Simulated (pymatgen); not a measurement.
# X-ray and neutron powder patterns of AlCu₃

AlCu₃, cubic, space group Fm3̄m (No. 225); a = 5.776 Å (computed by DFT). The two patterns below are simulations from the same structure, for Cu Kα radiation (1.5418 Å) and neutrons of 1.225 Å (without magnetic scattering). The axis Q = 4π sin θ/λ doesn’t depend on the wavelength, so lines of the same planes stand at the same place.

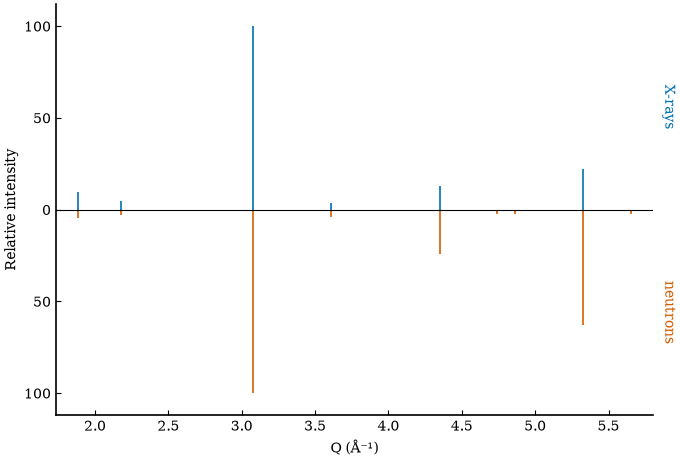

(220), at d = 2.042 Å, is the strongest line with both in the range shown. (422) goes from 22 % with X-rays to 63 % with neutrons. X-rays scatter from electrons, so Cu with 29 of them outweighs Al with 13, and the atoms' scattering falls off towards high Q. Neutrons scatter from nuclei, without such a fall-off, and with scattering lengths that have nothing to do with the number of electrons: 7.7 fm for Cu and 3.4 fm for Al. The X-ray pattern was computed with B factors of 1.1 to 1.2 Å², the neutron pattern with B factors of 0.7 to 1.0 Å². Both patterns are scaled to their strongest line in the range shown; lines under about 2 % are missing. The structure is taken as given: this run doesn't tell whether it is the form that the compound takes at room conditions.

Run times and hardware (pymatgen, AlCu3), all on 1 thread of Arm Neoverse V2, shared host:

| run | wall time |
| --- | --- |
| X-ray powder pattern | 1.8 s |
| neutron powder pattern | 1.6 s |
